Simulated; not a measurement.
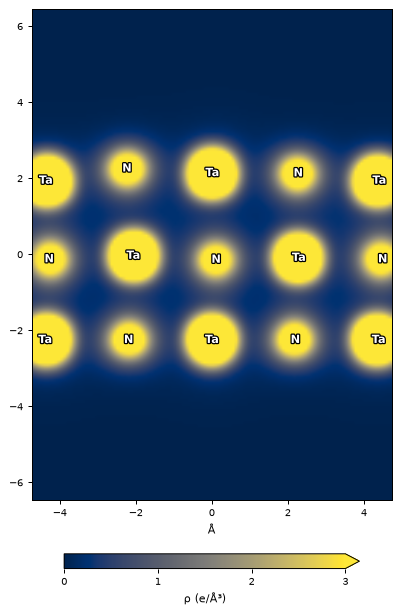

Figure 1: TaN (slab). Valence pseudo-density on the (110) plane of the calculation cell, a cut from vacuum to vacuum.

Not relaxed (largest force 1.9 eV/Å).

Computed with DFT PBE+D3(BJ), scalar-relativistic, plane waves, PAW.

The density is the valence pseudo-density of a PAW calculation; it isn't the true density close to the nuclei.

> Interpret the plot.

- The plane passes through Ta and N nuclei.
- Ta–N (2.08 Å): ρ is about 0.73 e/Å³ halfway.
- Ta–N (2.12 Å): ρ at the midpoint is about 0.71 e/Å³.
- Ta–N (2.13 Å): the density is about 0.66 e/Å³ at the midpoint.
- Ta–N (2.19 Å): the density is about 0.57 e/Å³ at the midpoint.
- Ta–N (2.22 Å): the density is about 0.51 e/Å³ at the midpoint.
- The density dies away to nearly zero in the vacuum.

The PBE+D3(BJ) single point behind this (24 atoms in its input) took 20 s of wall time on 4 threads of Intel Xeon at 2.7 GHz, with a peak memory of 2.4 GiB. The host was shared, and the program was a development build.
